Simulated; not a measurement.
System: MgI₂, space group P-3m1 (No. 164).

The given structure:
```
CELL_PARAMETERS angstrom
4.14000 0.00000 0.00000
-2.07000 3.58535 0.00000
0.00000 0.00000 6.88000
ATOMIC_POSITIONS crystal
I 0.66667 0.33333 0.75000
I 0.33333 0.66667 0.25000
Mg 0.00000 0.00000 0.00000
```

Method: Born effective charges by linear response at the zone centre, in units of the proton charge, Cartesian axes of the given cell; plane-wave DFT, no spin polarisation. Level: PBE.

- k mesh: 6×6×4
- occupations: fixed
- potentials: built-in PAW
- wave cutoff: 420 eV
- density cutoff: 1680 eV
- program settings: xc grid level 2, xc grid task dfpt_response

Predict the mean Born effective charge of each atom. The cases: I 1; I 2; Mg.

The largest in size is that of Mg, 2.23 e, and the charges add up to 0.00 e. Mg is the most anisotropic: its diagonal components run from 1.70 to 2.50 e.

```tsv
atom	mean Born effective charge (e)	Born charge xx (e)	Born charge zz (e)
I 1	-1.12	-1.252	-0.847
I 2	-1.12	-1.252	-0.847
Mg	2.23	2.504	1.695
```

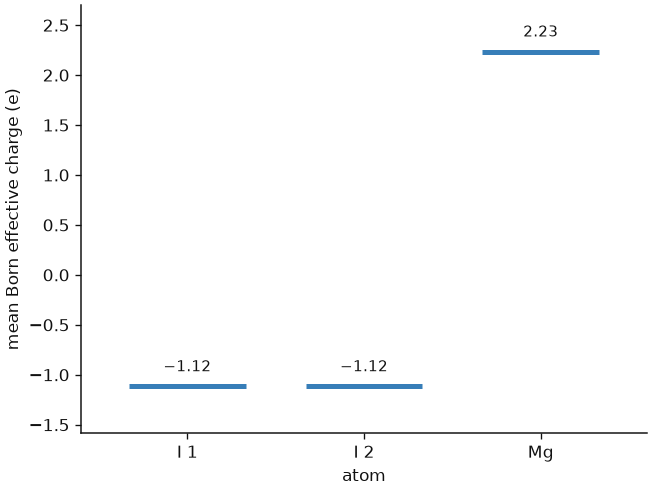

Note: spin-orbit coupling left out, heavy elements.
